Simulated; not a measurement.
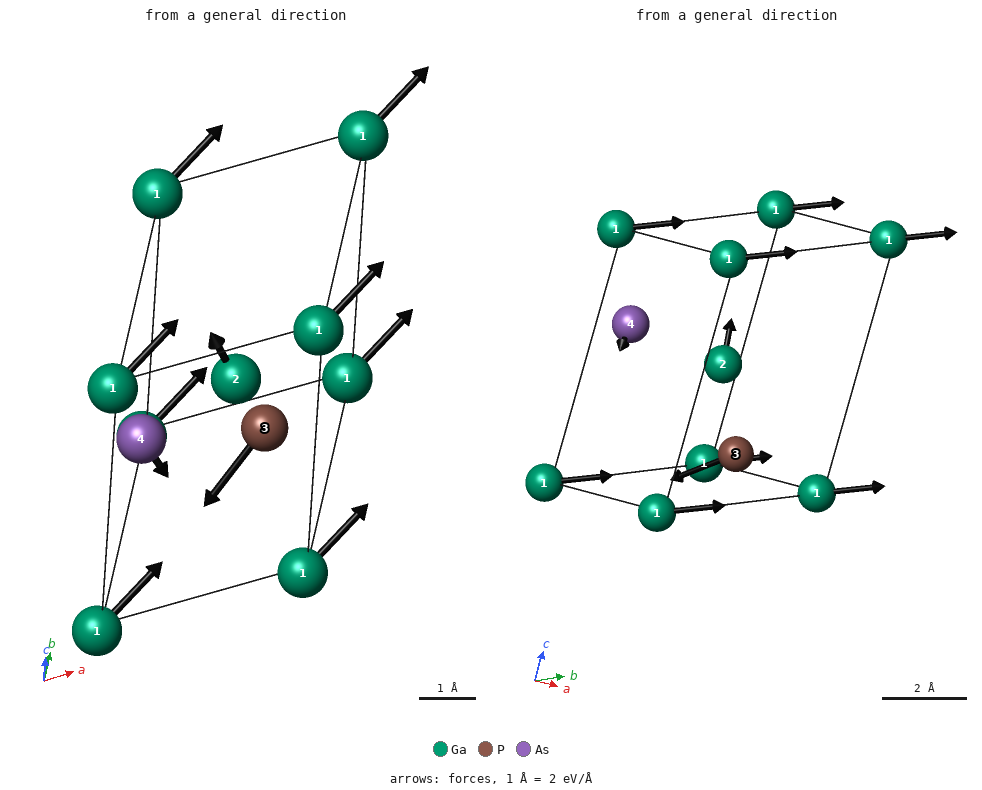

Structure drawing (spheres-only), viewed from two general directions. The wireframe shows the cell (the run's own, in a reduced setting). The arrows are the computed forces on the atoms.

System: Ga₂AsP. Electronic-structure method: DFT PBEsol, scalar-relativistic, plane waves, PAW. Parameters: a basis cut at 420 eV, k-points about 0.16 Å⁻¹ apart, Gaussian smearing of 0.05 eV, no spin polarisation.

### Are the atoms in equilibrium?

No. The atoms still feel forces of up to about 2.9 eV/Å, far above a usual threshold of 0.01 to 0.03 eV/Å.

### Give the mean magnitude of the force by element.

Mean magnitudes: about Ga 2 eV/Å, As 0.91 eV/Å, P 2.9 eV/Å.

Its origin is a structure listed in the Materials Project. The cell was then strained or its atoms displaced on purpose. The program was used for an electronic-structure calculation on it.

Time and hardware: the PBEsol single point behind this (4 atoms in its input) took 46 s of wall time on 2 threads of Intel Xeon 6975P-C (Granite Rapids), with a peak memory of 1.7 GiB. The host was shared, and the program was a development build.
